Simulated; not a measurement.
# Ba₂CuTeO₆: which moments are parallel?

Ba₂CuTeO₆ in the triclinic space group P1̄. Collinear spins, PBEsol+U. Red arrows stand for moments up, blue ones for moments down; the arrows' direction in space is only a way to draw them. Other atoms are drawn small. Thin lines mark a cell that repeats in the calculation.

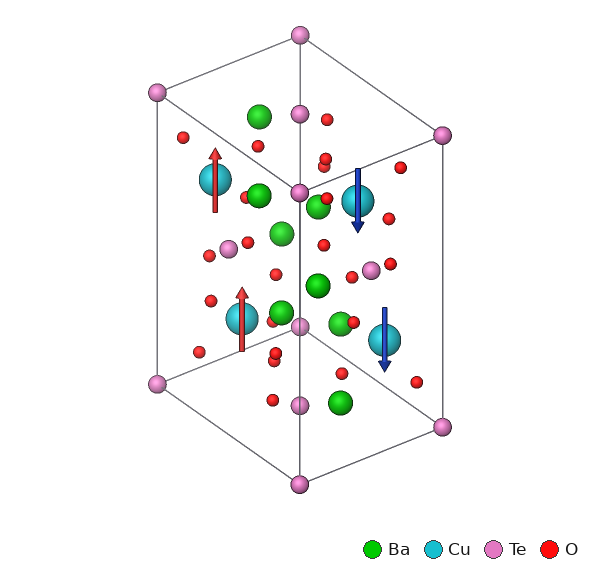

The Cu atoms carry 0.62 μB each, as the program attributes them to the atoms. Counted once each, as many moments point up as down, so the order is antiferromagnetic. Seen from any one Cu atom, the one Cu at 5.31 Å is antiparallel; both Cu at 5.40 Å are parallel; the one Cu at 5.47 Å is parallel. Whether this order is the lowest in energy takes runs of other orders to tell.

The run (SCF, PBEsol+U, spin-polarised, Ba2CuTeO6, 40 atoms, k-mesh 6×3×3, cutoff 420 eV) took 6.1 s on 1 × NVIDIA GB200 (shared by up to 2 runs) with 32 threads of Arm Neoverse V2, shared host.
